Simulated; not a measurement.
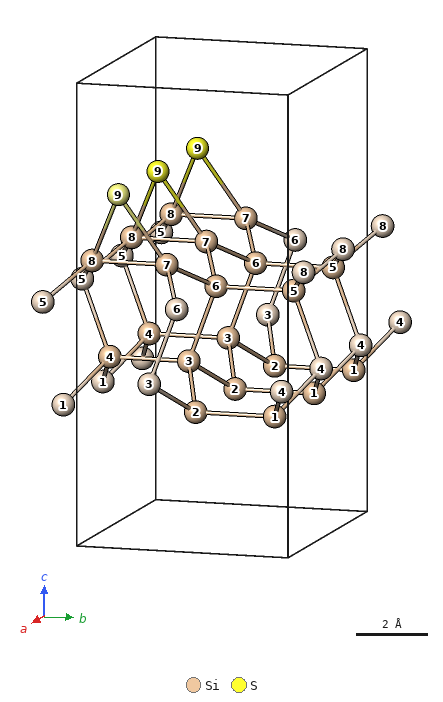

Figure 1. The structure as given in the input (ball-and-stick view of the 2 × 1 repeat of the cell, with the vacuum cut short, seen slightly off an axis; neighbours outside the cell are drawn fainter; atoms are numbered from 1 in the order of the input). An atom can appear more than once, as a periodic image.

# Single-point calculation of Si$_{8}$S (part 1 of 2)

The run: single-point calculation of Si$_{8}$S (slab, 9 atoms in the cell). Method and program: DFT PBE+D3(BJ), scalar-relativistic, plane waves, PAW, PAW set soft_1, spin-polarised.

The structure derives from a Materials Project entry. Figures and captions count atoms from 1; the log counts them from 0 in places.

## Log
```
Engine: dft, aarch64-unknown-linux-gnu
Pseudopotentials: kind: paw
Pseudopotential: Si, paw, valence charge 4, recommended cutoff 420 eV (normal), [file]
Pseudopotential: S, paw, valence charge 6, recommended cutoff 420 eV (normal), [file]
Functional definition: PBE
  parameter kappa = 0.804
  parameter beta = 0.06672455060314922
  exchange = pbe_x(kappa = kappa, mu = beta*pi^2/3)
  correlation = pbe_c(beta = beta)
Crystal: 9 atoms, lattice volume = 511.414 Å³
Basis set: ecut = 420 eV, 10035 PW (Γ), exchange–correlation on 54×90×288 points (8 copies of the dense FFT grid, shifted against one another)
Bands: 29, of which v1, the nominal top of the filled ones, is band 19 counted from 1 (18 counted from 0)
Symmetry: 1 space group operations
k-points: 15 of 28 (time reversal used)
Non-local potential: Si, projectors of the file, l = 0: 2, l = 1: 2, l = 2: 1
Non-local potential: S, projectors of the file, l = 0: 2, l = 1: 2, l = 2: 1
PAW form: soft (Blöchl's): semilocal exchange-correlation on the pseudo side does not see the compensation charge
PAW one-centre angular grid: Si, 110 points (default); XC on 64 Gauss nodes
PAW one-centre angular grid: S, 110 points (default); XC on 64 Gauss nodes
Initial density: superposition of atomic densities (neutral atoms: chi_scale 0, normalization atom)
Starting moments: Σ|m| = 2 μB on 1 of 9 sites
Initial wavefunctions: pseudopotential atomic-orbital guess
Functional: x = pbe(κ = 0.804, μ = 0.2195149727645171), c = pbe(β = 0.06672455060314922)
SCF iter   1: F=—  HF=-5986.891460 eV  |F-HF|=—  |Δ(HF+E_count)|=         —  Δρ=1.56e-2 (↑1.50e-2 ↓1.56e-2)  dr2=4.46e0  dr2_m=2.79e-1  M=0.492 μB ∫|m|=1.104 μB  β_m=0.30  ethr=3.10e-3  p=0.000 e·Å  D=3.73e-8 V/Å  ΔV_dip=-0.00 eV  dr2_dipole=4.37e-2  V_vac-E_F(+/−)=6.38/6.38 eV  ⟨swp⟩=12.4  Hψ=6892  notcnv=0  defer=6
efield: sawtooth ramp at fractional position 0.8199 (placed from the atoms, in the widest stretch of the axis that holds none; the zero of the levels goes with the place), width 0.0400; the density the first Hamiltonian is built on has a dipole p = 0.000 e·Å; the dipole correction subtracts the counter field D = 3.73e-8 V/Å, which shifts the + side's vacuum level by -0.00 eV against the − side's; the planar-averaged density in the ramp window peaks in size at 9.1e-8 e/Å³
preconditioner: auto → Resta (q_TF=auto, 1.769 Å⁻¹)  ε∞=2.7  [insulator: Δε(μ)=0.064 eV  Ē_g=7.674 eV  σ=0.050 eV  W_gap=0.61  n_scr=38 (ndim 8)  ℏωp=10.1 eV  f_vac=0.535  D(μ)=2.32/eV (n_scr^D=6)  ε∞_Penn≈2.7  vacuum switching on, ρ_ref=4.3e-3 e/Å³]
spin=Collinear: Resta preconditioning applied to the charge; magnetization (m = ρ↑ − ρ↓) channel mixes plain (no charge-response kernel on spin).
SCF iter   2: F=—  HF=-5986.392747 eV  |F-HF|=—  |Δ(HF+E_count)|=   4.99e-1  Δρ=1.15e-2 (↑1.08e-2 ↓1.15e-2)  dr2=1.88e0  dr2_m=1.78e-1  M=0.434 μB ∫|m|=0.956 μB  β_m=0.30  ethr=3.10e-3  p=-0.068 e·Å  D=-2.39e-2 V/Å  ΔV_dip=0.51 eV  dr2_dipole=2.23e-3  V_vac-E_F(+/−)=6.30/5.79 eV  ⟨swp⟩=3.0  Hψ=1450  notcnv=0  defer=93  κ⁻¹=1.0e0(r=1)
SCF iter   3: F=—  HF=-5986.103541 eV  |F-HF|=—  |Δ(HF+E_count)|=   2.89e-1  Δρ=6.26e-3 (↑6.26e-3 ↓6.11e-3)  dr2=2.99e-1  dr2_m=1.10e-1  M=0.418 μB ∫|m|=0.863 μB  β_m=0.30  ethr=3.10e-3  p=-0.113 e·Å  D=-4.02e-2 V/Å  ΔV_dip=0.85 eV  dr2_dipole=1.16e-2  V_vac-E_F(+/−)=6.14/5.28 eV  ⟨swp⟩=3.3  Hψ=1504  notcnv=0  defer=93  κ⁻¹=2.0e-1(r=2)
SCF iter   4: F=—  HF=-5986.125105 eV  |F-HF|=—  |Δ(HF+E_count)|=   2.16e-2  Δρ=4.60e-3 (↑4.60e-3 ↓3.30e-3)  dr2=1.54e-1  dr2_m=6.04e-2  M=0.433 μB ∫|m|=0.835 μB  β_m=0.30  ethr=7.86e-4  p=-0.163 e·Å  D=-5.78e-2 V/Å  ΔV_dip=1.23 eV  dr2_dipole=4.63e-2  V_vac-E_F(+/−)=6.18/4.95 eV  ⟨swp⟩=2.5  Hψ=1226  notcnv=0  defer=104  κ⁻¹=1.5e-1(r=3)
SCF iter   5: F=—  HF=-5986.165358 eV  |F-HF|=—  |Δ(HF+E_count)|=   4.03e-2  Δρ=4.44e-3 (↑3.03e-3 ↓4.44e-3)  dr2=2.47e-1  dr2_m=5.85e-2  M=0.299 μB ∫|m|=0.667 μB  β_m=0.30  ethr=4.06e-4  p=-0.135 e·Å  D=-4.78e-2 V/Å  ΔV_dip=1.01 eV  dr2_dipole=9.50e-2  V_vac-E_F(+/−)=6.08/5.07 eV  ⟨swp⟩=1.8  Hψ=1055  notcnv=0  defer=109  κ⁻¹=2.5e-2(r=4)
SCF iter   6: F=—  HF=-5986.185577 eV  |F-HF|=—  |Δ(HF+E_count)|=   2.02e-2  Δρ=2.79e-3 (↑2.53e-3 ↓2.79e-3)  dr2=1.71e-2  dr2_m=3.16e-2  M=0.310 μB ∫|m|=0.637 μB  β_m=0.30  ethr=4.06e-4  p=-0.161 e·Å  D=-5.70e-2 V/Å  ΔV_dip=1.21 eV  dr2_dipole=4.39e-3  V_vac-E_F(+/−)=6.19/4.98 eV  ⟨swp⟩=1.6  Hψ=899  notcnv=0  defer=109  κ⁻¹=9.3e-4(r=5)
SCF iter   7: F=—  HF=-5986.202757 eV  |F-HF|=—  |Δ(HF+E_count)|=   1.72e-2  Δρ=2.14e-3 (↑2.14e-3 ↓1.91e-3)  dr2=2.62e-3  dr2_m=1.89e-2  M=0.302 μB ∫|m|=0.598 μB  β_m=0.30  ethr=4.51e-5  p=-0.174 e·Å  D=-6.16e-2 V/Å  ΔV_dip=1.31 eV  dr2_dipole=5.39e-4  V_vac-E_F(+/−)=6.23/4.92 eV  ⟨swp⟩=2.4  Hψ=1313  notcnv=0  defer=109  κ⁻¹=2.7e-4(r=6)
SCF iter   8: F=—  HF=-5986.213784 eV  |F-HF|=—  |Δ(HF+E_count)|=   1.10e-2  Δρ=1.77e-3 (↑1.65e-3 ↓1.77e-3)  dr2=1.43e-3  dr2_m=1.36e-2  M=0.269 μB ∫|m|=0.540 μB  β_m=0.69  ethr=6.89e-6  p=-0.173 e·Å  D=-6.11e-2 V/Å  ΔV_dip=1.30 eV  dr2_dipole=4.72e-4  V_vac-E_F(+/−)=6.23/4.93 eV  ⟨swp⟩=2.4  Hψ=1437  notcnv=0  defer=109
Mixer restart at iter 8: flushing history
spin-set hold released at iteration 8 (site moments contracting): the magnetisation degrees of freedom join the quasi-Newton model from the next iteration; the mixer history was flushed
SCF iter   9: F=—  HF=-5986.229704 eV  |F-HF|=—  |Δ(HF+E_count)|=   1.59e-2  Δρ=1.10e-3 (↑1.10e-3 ↓1.09e-3)  dr2=8.65e-4  dr2_m=5.45e-3  M=0.223 μB ∫|m|=0.435 μB  β_m=1.20  ethr=3.77e-6  p=-0.179 e·Å  D=-6.34e-2 V/Å  ΔV_dip=1.35 eV  dr2_dipole=2.98e-5  V_vac-E_F(+/−)=6.26/4.92 eV  ⟨swp⟩=2.0  Hψ=1373  notcnv=0  defer=109  κ⁻¹=1.0e0(r=1)
density mixer auto → broyden: no gap read (density of states about μ 0.71 of a free-electron gas's, 38 screened modes)
SCF iter  10: F=—  HF=-5986.242048 eV  |F-HF|=—  |Δ(HF+E_count)|=   1.23e-2  Δρ=8.73e-4 (↑3.91e-4 ↓8.73e-4)  dr2=2.63e-2  dr2_m=1.34e-3  M=0.123 μB ∫|m|=0.239 μB  β_m=1.20  ethr=2.28e-6  p=-0.177 e·Å  D=-6.26e-2 V/Å  ΔV_dip=1.33 eV  dr2_dipole=1.09e-2  V_vac-E_F(+/−)=6.26/4.94 eV  ⟨swp⟩=3.0  Hψ=1920  notcnv=0  defer=109  κ⁻¹=7.1e-2(r=2)
SCF iter  11: F=—  HF=-5986.242338 eV  |F-HF|=—  |Δ(HF+E_count)|=   2.90e-4  Δρ=3.47e-4 (↑3.47e-4 ↓3.16e-4)  dr2=1.20e-3  dr2_m=2.87e-4  M=0.122 μB ∫|m|=0.199 μB  β_m=1.20  ethr=2.28e-6  p=-0.184 e·Å  D=-6.52e-2 V/Å  ΔV_dip=1.38 eV  dr2_dipole=6.24e-5  V_vac-E_F(+/−)=6.30/4.91 eV  ⟨swp⟩=2.0  Hψ=1376  notcnv=0  defer=109  κ⁻¹=6.3e-3(r=3)
SCF iter  12: F=—  HF=-5986.242602 eV  |F-HF|=—  |Δ(HF+E_count)|=   2.64e-4  Δρ=2.70e-4 (↑1.87e-4 ↓2.70e-4)  dr2=1.47e-3  dr2_m=9.88e-5  M=0.096 μB ∫|m|=0.143 μB  β_m=1.03  ethr=2.28e-6  p=-0.185 e·Å  D=-6.54e-2 V/Å  ΔV_dip=1.39 eV  dr2_dipole=2.96e-4  V_vac-E_F(+/−)=6.30/4.91 eV  ⟨swp⟩=2.0  Hψ=1381  notcnv=0  defer=109  κ⁻¹=2.4e-3(r=4)
SCF iter  13: F=—  HF=-5986.242097 eV  |F-HF|=—  |Δ(HF+E_count)|=   5.05e-4  Δρ=6.29e-5 (↑6.00e-5 ↓6.29e-5)  dr2=5.19e-5  dr2_m=1.18e-5  M=0.063 μB ∫|m|=0.080 μB  β_m=1.20  ethr=2.28e-6  p=-0.186 e·Å  D=-6.59e-2 V/Å  ΔV_dip=1.40 eV  dr2_dipole=5.18e-6  V_vac-E_F(+/−)=6.31/4.91 eV  ⟨swp⟩=2.0  Hψ=1347  notcnv=0  defer=109  κ⁻¹=3.7e-4(r=5)
SCF iter  14: F=—  HF=-5986.242068 eV  |F-HF|=—  |Δ(HF+E_count)|=   2.82e-5  Δρ=3.43e-5 (↑3.43e-5 ↓3.29e-5)  dr2=1.64e-5  dr2_m=3.60e-6  M=0.067 μB ∫|m|=0.090 μB  β_m=1.20  ethr=1.37e-7  p=-0.185 e·Å  D=-6.56e-2 V/Å  ΔV_dip=1.39 eV  dr2_dipole=2.56e-6  V_vac-E_F(+/−)=6.31/4.91 eV  ⟨swp⟩=2.2  Hψ=1382  notcnv=0  defer=109  κ⁻¹=4.9e-5(r=6)
SCF iter  15: F=—  HF=-5986.242085 eV  |F-HF|=—  |Δ(HF+E_count)|=   1.71e-5  Δρ=4.44e-5 (↑1.65e-5 ↓4.44e-5)  dr2=3.47e-5  dr2_m=2.87e-6  M=0.075 μB ∫|m|=0.102 μB  β_m=1.20  ethr=4.32e-8  p=-0.185 e·Å  D=-6.56e-2 V/Å  ΔV_dip=1.39 eV  dr2_dipole=1.36e-5  V_vac-E_F(+/−)=6.30/4.91 eV  ⟨swp⟩=2.3  Hψ=1430  notcnv=0  defer=109  κ⁻¹=1.3e-5(r=7)
SCF iter  16: F=—  HF=-5986.242095 eV  |F-HF|=—  |Δ(HF+E_count)|=   9.91e-6  Δρ=8.55e-6 (↑6.38e-6 ↓8.55e-6)  dr2=1.81e-6  dr2_m=6.39e-8  M=0.081 μB ∫|m|=0.111 μB  β_m=1.20  ethr=4.32e-8  p=-0.185 e·Å  D=-6.54e-2 V/Å  ΔV_dip=1.39 eV  dr2_dipole=1.94e-7  V_vac-E_F(+/−)=6.30/4.91 eV  ⟨swp⟩=2.8  Hψ=1509  notcnv=0  defer=109  κ⁻¹=5.9e-6(r=8)
SCF iter  17: F=—  HF=-5986.242095 eV  |F-HF|=—  |Δ(HF+E_count)|=   1.26e-7  Δρ=5.41e-6 (↑5.41e-6 ↓4.03e-6)  dr2=8.91e-7  dr2_m=2.39e-8  M=0.082 μB ∫|m|=0.112 μB  β_m=1.20  ethr=4.77e-9  p=-0.185 e·Å  D=-6.54e-2 V/Å  ΔV_dip=1.39 eV  dr2_dipole=3.08e-7  V_vac-E_F(+/−)=6.30/4.91 eV  ⟨swp⟩=2.1  Hψ=1342  notcnv=0  defer=109  κ⁻¹=1.3e-6(r=8)
SCF iter  18: F=—  HF=-5986.242095 eV  |F-HF|=—  |Δ(HF+E_count)|=   3.68e-8  Δρ=3.33e-6 (↑1.89e-6 ↓3.33e-6)  dr2=2.24e-7  dr2_m=2.48e-8  M=0.081 μB ∫|m|=0.111 μB  β_m=1.20  ethr=2.34e-9  p=-0.185 e·Å  D=-6.53e-2 V/Å  ΔV_dip=1.39 eV  dr2_dipole=6.72e-8  V_vac-E_F(+/−)=6.30/4.91 eV  ⟨swp⟩=2.0  Hψ=1320  notcnv=0  defer=109  κ⁻¹=9.0e-7(r=8)
SCF iter  19: F=—  HF=-5986.242095 eV  |F-HF|=—  |Δ(HF+E_count)|=   1.10e-7  Δρ=7.98e-7 (↑7.98e-7 ↓7.10e-7)  dr2=1.03e-8  dr2_m=1.00e-9  M=0.081 μB ∫|m|=0.110 μB  β_m=1.20  ethr=2.63e-10  p=-0.185 e·Å  D=-6.54e-2 V/Å  ΔV_dip=1.39 eV  dr2_dipole=1.39e-9  V_vac-E_F(+/−)=6.30/4.91 eV  ⟨swp⟩=24.4  Hψ=9278  notcnv=0  κ⁻¹=3.9e-6(r=8)
SCF iter  20: F=—  HF=-5986.242095 eV  |F-HF|=—  |Δ(HF+E_count)|=   2.92e-9  Δρ=3.94e-7 (↑3.94e-7 ↓3.14e-7)  dr2=3.97e-9  dr2_m=1.76e-10  M=0.081 μB ∫|m|=0.110 μB  β_m=1.20  ethr=2.72e-11  p=-0.185 e·Å  D=-6.54e-2 V/Å  ΔV_dip=1.39 eV  dr2_dipole=1.05e-9  V_vac-E_F(+/−)=6.30/4.91 eV  ⟨swp⟩=10.0  Hψ=5534  notcnv=0  κ⁻¹=5.2e-7(r=8)
SCF iter  21: F=—  HF=-5986.242095 eV  |F-HF|=—  |Δ(HF+E_count)|=   6.23e-9  Δρ=1.88e-7 (↑1.87e-7 ↓1.88e-7)  dr2=1.27e-9  dr2_m=7.99e-11  M=0.081 μB ∫|m|=0.110 μB  β_m=1.20  ethr=1.04e-11  p=-0.185 e·Å  D=-6.54e-2 V/Å  ΔV_dip=1.39 eV  dr2_dipole=4.03e-10  V_vac-E_F(+/−)=6.30/4.91 eV  ⟨swp⟩=9.0  Hψ=4947  notcnv=0  κ⁻¹=2.1e-6(r=8)
SCF iter  22: F=-5986.242095 eV  HF=-5986.242095 eV  |F-HF|=1.02e-10  |Δ(HF+E_count)|=  8.69e-10  Δρ=7.29e-8 (↑6.35e-8 ↓7.29e-8)  dr2=1.21e-10  dr2_m=1.03e-11  M=0.081 μB ∫|m|=0.110 μB  ethr=3.34e-12  p=-0.185 e·Å  D=-6.54e-2 V/Å  ΔV_dip=1.39 eV  dr2_dipole=2.62e-11  V_vac-E_F(+/−)=6.30/4.91 eV  ⟨swp⟩=8.0  Hψ=4754  notcnv=0
SCF 1 converged in 22 iterations: F = -5986.242095 eV  dr2 = 1.21e-10
  greatest PAW one-centre occupation: 0.876 electrons in one spin orbital (limit 2), on the S atom at site 8 (counted from 0), in its partial waves of l = 0
```

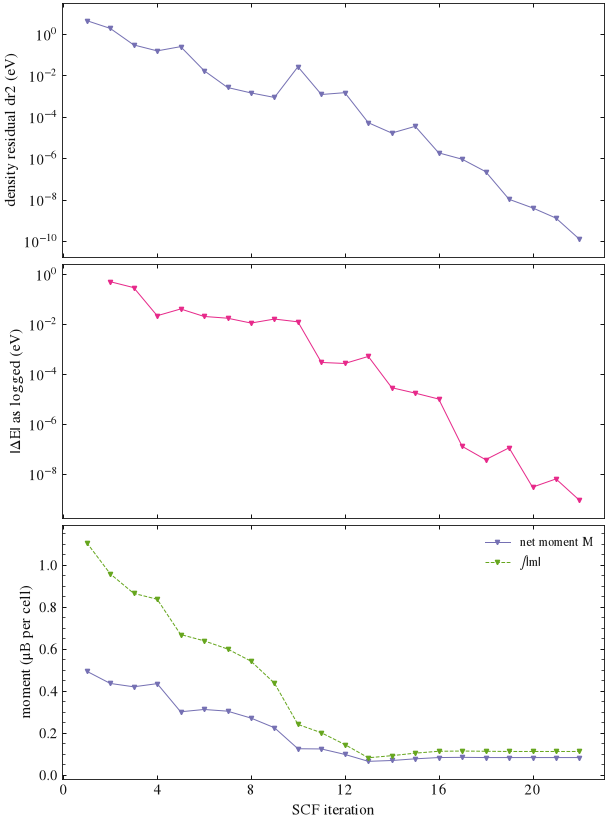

Figure 2. Convergence of the self-consistent field: density residual dr2, size of the energy change and magnetic moment against the SCF iteration. The residual falls unevenly and jumps up by a factor of two or more 2 times on the way down. The net moment goes from 0.5 to 0.1 μB per cell.

Run time: the PBE+D3(BJ) single point behind this (9 atoms in its input) needed 93 s on one thread of Arm Neoverse V2, with a peak memory of 0.73 GiB. Launch command: `dft run input.yaml --threads 1 --pin off --max-ram 3072MiB --backend cpu --events-out ev --progress --plain --runs-dir out`. The host was shared with other jobs. The program was a development build.
